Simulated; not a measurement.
# How the atoms sit in OsSb₂

OsSb₂ in the orthorhombic space group Pnnm, a = 5.953 Å, b = 6.689 Å and c = 3.213 Å. The picture shows the structure after relaxing cell and atoms with PBEsol.

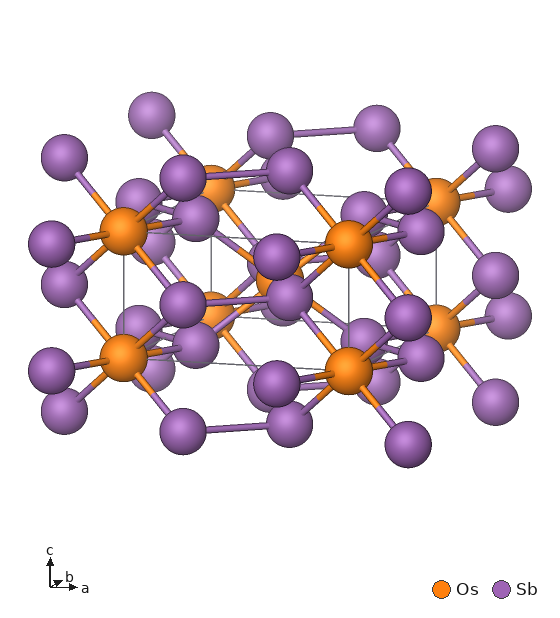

The frame is the conventional cell. Atoms beyond the cell are drawn where they complete the neighbours of those inside.

Around each Os lie six Sb, at the corners of a distorted octahedron, 2.63–2.66 Å away. The OsSb₆ octahedra share edges and corners with one another. Each Sb is bound to three Os and one Sb. The bonds link all atoms into one three-dimensional net.

With 2 formula units in a cell of 127.9 Å³ the density is 11.26 g/cm³.

Run time: 58 s on 8 threads of AMD EPYC 9R45 (Zen 5), shared host (cell relaxation, PBEsol, spin-orbit, Sb2Os, 6 atoms, k-mesh 6×6×10, cutoff 420 eV).
